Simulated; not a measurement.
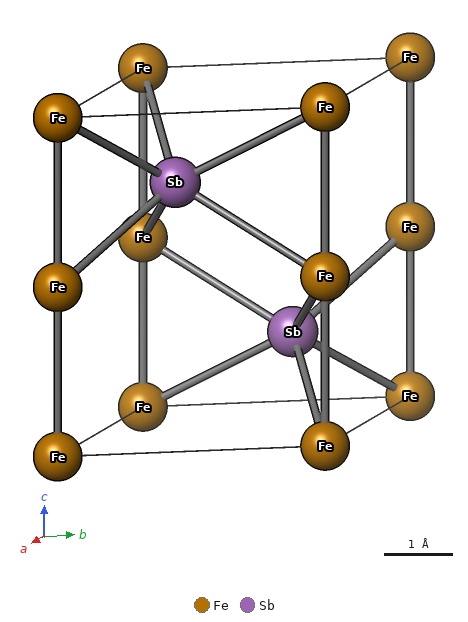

*The structure as given in the input (ball-and-stick view of the cell of the calculation, seen slightly off an axis).*

Near neighbours in the crystal (not all of them lie inside the picture): Fe has 2 Fe at 2.56 Å and 6 Sb at 2.67 Å; Sb has 6 Fe at 2.67 Å.

**Run report: FeSb, single-point calculation**

System: FeSb (P6₃/mmc, 4 atoms in the cell).
Method: DFT PBE, scalar-relativistic, plane waves, PAW, spin-polarised.

The structure derives from an entry of the Crystallography Open Database. It belongs to a series of runs on one base structure; here: antiferromagnetic in the cell, signs +-. Figures and captions count atoms from 1; the log counts them from 0 in places.

## Input file
```yaml
crystal:
  lattice:
    - [4.0599986406, 0.0, 0.0]
    - [-2.0299993203, 3.5160619621, 0.0]
    - [0.0, 0.0, 5.13]
  atoms:
    - { symbol: Fe, position: [0.0, 0.0, 0.0], spin: 4.0 }
    - { symbol: Fe, position: [0.0, 0.0, 0.5], spin: -4.0 }
    - { symbol: Sb, position: [0.3333333333, 0.6666666667, 0.25] }
    - { symbol: Sb, position: [0.6666666667, 0.3333333333, 0.75] }
basis:
  ecutwfc: 420
kpoints:
  mp_grid: { grid: [12, 12, 8] }
hamiltonian:
  xc: pbe
scf:
  occupations: { method: gaussian, width: 0.1 }
  lower_state_search: "off"
output:
  forces: true
  stress: true
  eigenvalues: true
  populations: true
magnetization:
  spin_polarized: true
```

Hardware: 1 thread of Arm Neoverse V2, 24 GiB of memory available, shared host.

Run as:
```bash
dft run input.yaml --threads 1 --pin off --max-ram 2560MiB --backend cpu --events-out ev --progress --plain --runs-dir out
```

## What the program printed
```
Engine: dft, aarch64-unknown-linux-gnu
Pseudopotentials: kind: paw
Pseudopotential: Fe, paw, valence charge 16, recommended cutoff 420 eV (normal), Fe.paw
Pseudopotential: Sb, paw, valence charge 15, recommended cutoff 420 eV (normal), Sb.paw
Functional definition: PBE
  parameter kappa = 0.804
  parameter beta = 0.06672455060314922
  exchange = pbe_x(kappa = kappa, mu = beta*pi^2/3)
  correlation = pbe_c(beta = beta)
Crystal: 4 atoms, lattice volume = 73.232 Å³
Basis set: ecut = 420 eV, 1421 PW (Γ), exchange–correlation on 60×60×72 points (8 copies of the dense FFT grid, shifted against one another)
Bands: 42, of which v1, the nominal top of the filled ones, is band 31 counted from 1 (30 counted from 0)
Symmetry: 12 space group operations
Space group: P-3m1 (ITA 164), of the structure as read, at distance tolerance 4.2e-5 Å
Magnetic group: BNS 194.269 (UNI 1499), of the structure as read, at distance tolerance 4.2e-5 Å
k-points: 131 of 1152
Non-local potential: Fe, projectors of the file, l = 0: 3, l = 1: 2, l = 2: 3, l = 3: 1
Non-local potential: Sb, projectors of the file, l = 0: 2, l = 1: 2, l = 2: 2, l = 3: 2
PAW form: soft (Blöchl's): semilocal exchange-correlation on the pseudo side does not see the compensation charge
PAW one-centre angular grid: Fe, 590 points (default); XC on 64 Gauss nodes
PAW one-centre angular grid: Sb, 590 points (default); XC on 64 Gauss nodes
Initial density: superposition of atomic densities (chi_scale 0.1, normalization cell)
Starting moments: Σ|m| = 8 μB on 2 of 4 sites
Starting magnetic order: altermagnet, g-wave, bulk spin-momentum locking; spin-degenerate planes through Γ normal to [0 0 1], [1 -1 0], [1 2 0], [2 1 0] of the run's lattice
Initial wavefunctions: pseudopotential atomic-orbital guess
Functional: x = pbe(κ = 0.804, μ = 0.2195149727645171), c = pbe(β = 0.06672455060314922)
SCF iter   1: F=—  HF=-21929.776153 eV  |F-HF|=—  |Δ(HF+E_count)|=         —  Δρ=1.08e-1 (↑1.08e-1 ↓1.08e-1)  dr2=1.08e1  dr2_m=6.21e0  M=0.000 μB ∫|m|=4.693 μB  β_m=0.30  ethr=3.10e-3  ⟨swp⟩=5.8  Hψ=42831  notcnv=0  defer=174
preconditioner: auto → Kerker (q_TF=auto, 2.654 Å⁻¹)  [metal: Δε(μ)=0.000 eV  Ē_g=19.027 eV  σ=0.100 eV  W_gap=0.00  n_scr=22 (ndim 8)  ℏωp=29.4 eV  f_vac=0.000  D(μ)=7.44/eV (n_scr^D=96)]
spin=Collinear: Kerker preconditioning applied to the charge; magnetization (m = ρ↑ − ρ↓) channel mixes plain (no charge-response kernel on spin).
SCF iter   2: F=—  HF=-21928.743903 eV  |F-HF|=—  |Δ(HF+E_count)|=    1.03e0  Δρ=7.46e-2 (↑7.46e-2 ↓7.46e-2)  dr2=1.24e0  dr2_m=3.26e0  M=-0.000 μB ∫|m|=5.710 μB  β_m=0.30  ethr=3.10e-3  ⟨swp⟩=3.0  Hψ=19207  notcnv=0  defer=1038
Mixer restart at iter 2: flushing history
spin-set hold released at iteration 2 (the charge has settled, or the pull on large starting moments outlasts its swing): the magnetisation degrees of freedom join the quasi-Newton model from the next iteration; the mixer history was flushed
SCF iter   3: F=—  HF=-21928.903451 eV  |F-HF|=—  |Δ(HF+E_count)|=   1.60e-1  Δρ=6.45e-2 (↑6.45e-2 ↓6.44e-2)  dr2=1.01e0  dr2_m=2.69e0  M=0.001 μB ∫|m|=5.208 μB  β_m=0.65  ethr=2.00e-3  ⟨swp⟩=2.0  Hψ=15869  notcnv=0  defer=1026
SCF iter   4: F=—  HF=-21929.210417 eV  |F-HF|=—  |Δ(HF+E_count)|=   3.07e-1  Δρ=3.93e-2 (↑3.87e-2 ↓3.93e-2)  dr2=3.30e-1  dr2_m=9.04e-1  M=-0.007 μB ∫|m|=4.850 μB  β_m=0.82  ethr=1.63e-3  ⟨swp⟩=2.1  Hψ=14085  notcnv=0  defer=1022
SCF iter   5: F=—  HF=-21929.428153 eV  |F-HF|=—  |Δ(HF+E_count)|=   2.18e-1  Δρ=1.52e-2 (↑1.52e-2 ↓6.79e-3)  dr2=2.14e-1  dr2_m=4.71e-2  M=0.112 μB ∫|m|=3.729 μB  β_m=0.87  ethr=5.33e-4  ⟨swp⟩=2.5  Hψ=21636  notcnv=0  defer=1026
SCF iter   6: F=—  HF=-21929.610961 eV  |F-HF|=—  |Δ(HF+E_count)|=   1.83e-1  Δρ=5.19e-2 (↑4.23e-2 ↓5.19e-2)  dr2=6.39e0  dr2_m=3.03e-1  M=-0.657 μB ∫|m|=3.546 μB  β_m=0.52  ethr=3.45e-4  ⟨swp⟩=2.0  Hψ=14874  notcnv=0  defer=1025  recentre
SCF iter   7: F=—  HF=-21929.442417 eV  |F-HF|=—  |Δ(HF+E_count)|=   1.69e-1  Δρ=4.51e-3 (↑4.51e-3 ↓3.77e-3)  dr2=1.55e-2  dr2_m=6.68e-3  M=0.008 μB ∫|m|=3.370 μB  β_m=0.76  ethr=3.45e-4  ⟨swp⟩=2.0  Hψ=15991  notcnv=0  defer=1049
SCF iter   8: F=—  HF=-21929.451099 eV  |F-HF|=—  |Δ(HF+E_count)|=   8.68e-3  Δρ=3.08e-3 (↑2.88e-3 ↓3.08e-3)  dr2=1.41e-2  dr2_m=9.29e-4  M=-0.009 μB ∫|m|=2.909 μB  β_m=0.88  ethr=2.50e-5  ⟨swp⟩=2.0  Hψ=17836  notcnv=0  defer=1050
SCF iter   9: F=—  HF=-21929.450632 eV  |F-HF|=—  |Δ(HF+E_count)|=   4.67e-4  Δρ=1.47e-3 (↑1.47e-3 ↓1.17e-3)  dr2=1.51e-3  dr2_m=6.22e-4  M=0.002 μB ∫|m|=3.006 μB  β_m=0.90  ethr=2.27e-5  ⟨swp⟩=1.9  Hψ=11024  notcnv=0  defer=1050
SCF iter  10: F=—  HF=-21929.451150 eV  |F-HF|=—  |Δ(HF+E_count)|=   5.19e-4  Δρ=9.47e-4 (↑9.47e-4 ↓9.30e-4)  dr2=7.99e-4  dr2_m=3.74e-4  M=-0.001 μB ∫|m|=2.970 μB  β_m=0.95  ethr=2.44e-6  ⟨swp⟩=2.4  Hψ=15071  notcnv=0  defer=1044
SCF iter  11: F=—  HF=-21929.451582 eV  |F-HF|=—  |Δ(HF+E_count)|=   4.31e-4  Δρ=5.67e-4 (↑3.38e-4 ↓5.67e-4)  dr2=1.84e-4  dr2_m=1.05e-4  M=-0.004 μB ∫|m|=2.889 μB  β_m=0.98  ethr=1.29e-6  ⟨swp⟩=2.0  Hψ=12940  notcnv=0  defer=1044
SCF iter  12: F=—  HF=-21929.451744 eV  |F-HF|=—  |Δ(HF+E_count)|=   1.62e-4  Δρ=1.46e-4 (↑1.46e-4 ↓1.36e-4)  dr2=1.39e-5  dr2_m=9.48e-6  M=-0.002 μB ∫|m|=2.826 μB  β_m=0.99  ethr=2.97e-7  ⟨swp⟩=2.0  Hψ=17612  notcnv=0  defer=1040
SCF iter  13: F=—  HF=-21929.451762 eV  |F-HF|=—  |Δ(HF+E_count)|=   1.83e-5  Δρ=1.86e-4 (↑1.86e-4 ↓1.50e-4)  dr2=6.68e-5  dr2_m=6.35e-6  M=-0.006 μB ∫|m|=2.806 μB  β_m=0.99  ethr=2.24e-8  ⟨swp⟩=2.0  Hψ=18640  notcnv=0  defer=1036
SCF iter  14: F=—  HF=-21929.451762 eV  |F-HF|=—  |Δ(HF+E_count)|=   1.93e-7  Δρ=1.74e-4 (↑1.74e-4 ↓1.12e-4)  dr2=4.07e-5  dr2_m=6.86e-6  M=-0.007 μB ∫|m|=2.801 μB  β_m=0.99  ethr=2.24e-8  ⟨swp⟩=2.4  Hψ=14348  notcnv=0  defer=1033
SCF iter  15: F=—  HF=-21929.451763 eV  |F-HF|=—  |Δ(HF+E_count)|=   1.31e-6  Δρ=1.58e-4 (↑1.58e-4 ↓5.43e-5)  dr2=1.45e-5  dr2_m=6.00e-6  M=-0.009 μB ∫|m|=2.802 μB  β_m=1.00  ethr=2.24e-8  ⟨swp⟩=1.2  Hψ=10027  notcnv=0  defer=1033
SCF iter  16: F=—  HF=-21929.451783 eV  |F-HF|=—  |Δ(HF+E_count)|=   1.94e-5  Δρ=4.84e-4 (↑4.21e-4 ↓4.84e-4)  dr2=4.06e-4  dr2_m=6.49e-5  M=-0.022 μB ∫|m|=2.802 μB  β_m=1.00  ethr=2.24e-8  ⟨swp⟩=2.0  Hψ=14787  notcnv=0  defer=1033  recentre
SCF iter  17: F=—  HF=-21929.451762 eV  |F-HF|=—  |Δ(HF+E_count)|=   2.06e-5  Δρ=1.66e-4 (↑1.66e-4 ↓1.60e-4)  dr2=5.33e-5  dr2_m=8.19e-6  M=-0.008 μB ∫|m|=2.802 μB  β_m=1.00  ethr=2.24e-8  ⟨swp⟩=2.1  Hψ=13104  notcnv=0  defer=1033
SCF iter  18: F=—  HF=-21929.451760 eV  |F-HF|=—  |Δ(HF+E_count)|=   2.60e-6  Δρ=4.70e-5 (↑3.82e-5 ↓4.70e-5)  dr2=3.15e-6  dr2_m=6.42e-7  M=-0.002 μB ∫|m|=2.803 μB  β_m=1.00  ethr=2.24e-8  ⟨swp⟩=1.3  Hψ=10109  notcnv=0  defer=1033
SCF iter  19: F=—  HF=-21929.451760 eV  |F-HF|=—  |Δ(HF+E_count)|=   1.43e-7  Δρ=2.18e-5 (↑2.18e-5 ↓1.87e-5)  dr2=8.17e-7  dr2_m=1.31e-7  M=-0.001 μB ∫|m|=2.802 μB  β_m=1.00  ethr=5.09e-9  ⟨swp⟩=1.0  Hψ=9978  notcnv=0  defer=1033
iter 20 met the thresholds in force, and the SCF goes on: an eigenvalue changes by 0.73 meV, over its tolerance of 0.50 meV (output.eigenvalues, Limitations)
SCF iter  20: F=-21929.451759 eV  HF=-21929.451759 eV  |F-HF|=1.17e-8  |Δ(HF+E_count)|=   3.96e-8  Δρ=3.83e-6 (↑3.83e-6 ↓1.49e-6)  dr2=1.39e-8  dr2_m=2.36e-9  M=0.000 μB ∫|m|=2.802 μB  β_m=1.00  ethr=1.61e-10  ⟨swp⟩=9.3  Hψ=50600  notcnv=0
SCF iter  21: F=-21929.451759 eV  HF=-21929.451759 eV  |F-HF|=1.67e-9  |Δ(HF+E_count)|=  6.62e-10  Δρ=1.29e-6 (↑5.70e-7 ↓1.29e-6)  dr2=1.78e-9  dr2_m=1.98e-10  M=0.000 μB ∫|m|=2.802 μB  ethr=2.24e-11  ⟨swp⟩=2.0  Hψ=28885  notcnv=0
SCF 1 converged in 21 iterations: F = -21929.451759 eV  dr2 = 1.78e-9
  greatest PAW one-centre occupation: 1.001 electrons in one spin orbital (limit 2), on the Fe atom at site 0 (counted from 0), in its partial waves of l = 1
```

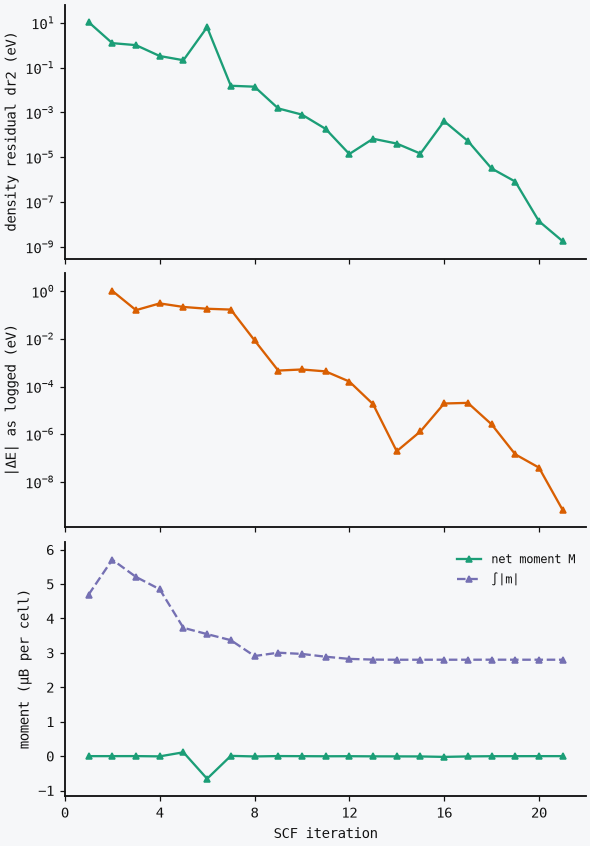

*Convergence of the self-consistent field: density residual dr2, size of the energy change and magnetic moment against the SCF iteration.*

The residual falls unevenly and jumps up by a factor of two or more 3 times on the way down. The net moment starts and ends at 0.0 μB per cell, with excursions between −0.7 and 0.1 on the way.

```
No search for a lower state was made along the close's negative reading: the deck asks for none (scf.lower_state_search: off) (following: asked_to_warn; scf.lower_state_search in the input reference).
SCF converged after 21 iterations
an eigenvalue changed by more than its tolerance at an iteration that met the thresholds in force, so the SCF went on 1 time: the last check found none over its tolerance
Magnetization: 0.0001 μB (31.0000 up, 31.0000 down)
Absolute magnetization: 2.8050 μB (∫|ρ↑−ρ↓|, with the PAW one-centre terms)
Spin contamination: 0.9615 ħ² per cell (⟨S²⟩ above its minimum at these occupations)
Per-site moments (μB) at R_I (Å): [(1.2757892462050873, 1.0580625), (-1.2757363223767668, 1.0580625), (-9.269099485497056e-7, 1.1021808494522076), (-9.269099485459195e-7, 1.1021808494522076)]
Free energy (F): -21929.451759 eV
Harris-Foulkes:  -21929.451759 eV  (|F-HF|=1.67e-9)
Internal energy: -21929.422267 eV  (E = F + TS)
E sigma→0 (E₀):  -21929.437013 eV
Entropy (-TS):   -0.029493 eV (-7.373 meV/atom)
Fermi energy:    14.308563 eV
--- Per-component energies (eV) ---
  E_band       = -761.617408
  E_kinetic    = 1120.651727
  E_local      = -7977.634972  (includes V_loc(G=0)·N_el)
  E_nonlocal   = 1167.856120
  E_hartree    = 3511.386307
  E_xc         = -512.638361
  E_vxc        = -496.417069  (∫ρ·V_xc dr)
  E_paw        = -11890.063479  (= ΣΔE_a)
  E_vpaw       = -1598.851476  (= ΣTr[D̂ρ^β])
  E_aug_tail   = 0.001693  (compensation charges beyond the density's cutoff)
  E_ewald      = -7348.981303
  E_smearing   = -0.029493  (= −TS)
  E_closure    = -0.000000  (closes the sum)
  Σ components = -21929.451759   (vs F -21929.451759, Δ=0.00e0)
--- Forces (eV/Å), atoms counted from 1 ---
  atom   1  Fe     0.00000000     0.00000000     0.00000000
  atom   2  Fe     0.00000000     0.00000000     0.00000000
  atom   3  Sb     0.00000000    -0.00000000     0.00001274
  atom   4  Sb    -0.00000000     0.00000000    -0.00001274
  max |Σ_I F_I| component: 2.31e-18 eV/Å
--- Stress (GPa, compression-positive) ---
       -4.773935      -0.000000       0.000000
        0.000000      -4.773935       0.000000
        0.000000      -0.000000      -3.241255
  P = ⅓ Tr σ = -4.2630 GPa (-42.630 kbar)
--- Band table (eV; the first three rows and the last of 262) ---
  k-point 0 ↑: bands = ["-73.0422", "-71.6393", "-39.2266", "-39.0835", "-39.0835", "-37.8248", "-37.7186", "-37.7186", "-14.7279", "-14.7279", "-14.7165", "-14.7009", "-14.6754", "-14.6754", "-14.6515", "-14.6515", "-14.6497", "-14.6497", "1.9624", "6.2702", "8.7507", "10.7946", "10.7946", "11.7294", "12.2275", "12.2275", "13.3274", "13.3274", "14.4526", "14.4526", "14.9098", "14.9098", "15.7031", "17.2703", "17.4850", "17.4850", "18.0966", "19.9731", "20.6836", "20.6836", "22.6861", "22.6861"]
  k-point 1 ↑: bands = ["-73.0422", "-71.6393", "-39.2257", "-39.0835", "-39.0835", "-37.8258", "-37.7187", "-37.7187", "-14.7265", "-14.7265", "-14.7158", "-14.7014", "-14.6791", "-14.6791", "-14.6499", "-14.6499", "-14.6491", "-14.6491", "2.0500", "5.7953", "9.3106", "10.8532", "10.8532", "11.7999", "12.2556", "12.2556", "13.1479", "13.1479", "14.2516", "14.2516", "15.2714", "15.2714", "15.5020", "17.4678", "17.4678", "17.5095", "17.6494", "20.1449", "20.5567", "20.5567", "22.2414", "22.2414"]
  k-point 2 ↑: bands = ["-73.0421", "-71.6393", "-39.2234", "-39.0835", "-39.0835", "-37.8284", "-37.7187", "-37.7187", "-14.7224", "-14.7224", "-14.7139", "-14.7029", "-14.6875", "-14.6875", "-14.6480", "-14.6480", "-14.6468", "-14.6468", "2.3113", "4.9287", "10.4001", "11.0238", "11.0238", "11.9943", "12.3282", "12.3282", "12.7344", "12.7344", "14.0413", "14.0413", "15.0930", "15.8484", "15.8484", "16.6645", "17.4060", "17.4060", "18.1288", "20.3242", "20.3242", "20.3829", "21.4525", "21.4525"]
  k-point 130 ↓: bands = ["-73.0420", "-71.6393", "-39.2201", "-39.0841", "-39.0841", "-37.8318", "-37.7195", "-37.7195", "-14.7201", "-14.7201", "-14.7051", "-14.7046", "-14.6861", "-14.6861", "-14.6453", "-14.6453", "-14.6449", "-14.6447", "4.9963", "4.9963", "9.1842", "9.1842", "9.7987", "9.9084", "12.2558", "12.2558", "12.7039", "12.9171", "12.9171", "13.5464", "14.0888", "14.0888", "14.5191", "14.5191", "18.9810", "18.9810", "21.8617", "21.8617", "22.1108", "22.2808", "23.5171", "23.5171"]
--- Löwdin populations: 4 sites ---
  site symbol       q [e]    m [muB]
     0     Fe     15.7440     1.3146
     1     Fe     15.7440    -1.3145
     2     Sb     15.0377    -0.0000
     3     Sb     15.0377    -0.0000
  spilling = 0.007041 (of n_electrons = 62.000000)
```

## File populations.tsv
```
# site	symbol	l	j	q_up	q_dn
# orbitals = lowdin
# n_electrons = 62.000000
# spilling = 0.007041
0	Fe	0_3S	-	0.992089	0.992412
0	Fe	0_4S	-	0.335255	0.314304
0	Fe	1_3P	-	2.998061	2.997657
0	Fe	2_3D	-	4.203898	2.910326
1	Fe	0_3S	-	0.992412	0.992089
1	Fe	0_4S	-	0.314304	0.335255
1	Fe	1_3P	-	2.997657	2.998061
1	Fe	2_3D	-	2.910358	4.203875
2	Sb	0_5S	-	0.839547	0.839547
2	Sb	1_5P	-	1.680836	1.680838
2	Sb	2_4D	-	4.998481	4.998481
3	Sb	0_5S	-	0.839547	0.839547
3	Sb	1_5P	-	1.680836	1.680838
3	Sb	2_4D	-	4.998481	4.998481
```

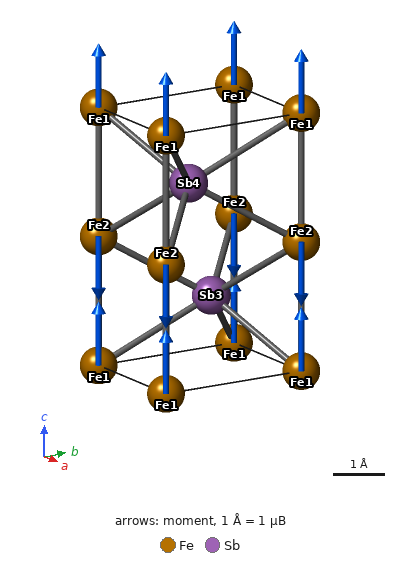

*Magnetic moments of the sites as blue arrows (ball-and-stick view of the cell of the calculation, seen slightly off an axis; atoms are numbered from 1 in the order of the input); small moments hardly show. The run is collinear, so the axis drawn is arbitrary.*

Site moments: Fe1 (1.28 μB); Fe2 (−1.28 μB). They are counted near the atoms and needn't add up to the moment of the cell.

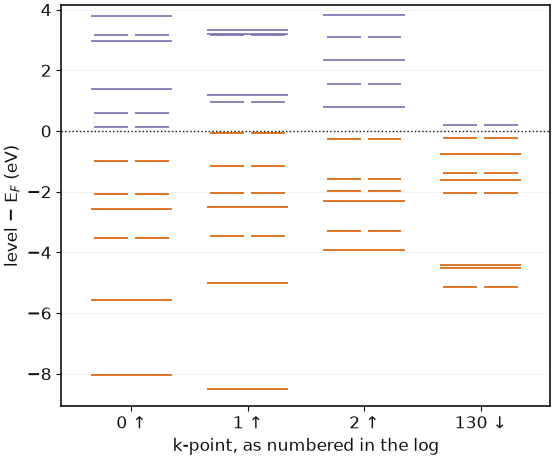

*Kohn–Sham levels near the Fermi level (dotted) at the few k-points that the log prints; levels within 0.02 eV of each other stand side by side.*

The system is metallic on the full mesh.

## Summary

| quantity | value |
| --- | --- |
| outcome | converged |
| space group (tolerance 0.01 Å) | P6₃/mmc (194) |
| electrons treated | 62 |
| free energy | −21929.4518 eV |
| Fermi energy | 14.309 eV |
| gap on the k-point mesh | none (metallic) |
| net moment of the cell | 0.00 μB |
| integrated absolute moment | 2.81 μB |
| pressure | −4.26 GPa |
| largest force (length of the vector) | under 0.001 eV/Å |
| wall time | 89 s |
| peak memory | 0.76 GiB |

The electronic state found may not be the lowest one. The program warns: a screening estimate came out negative during mixing.
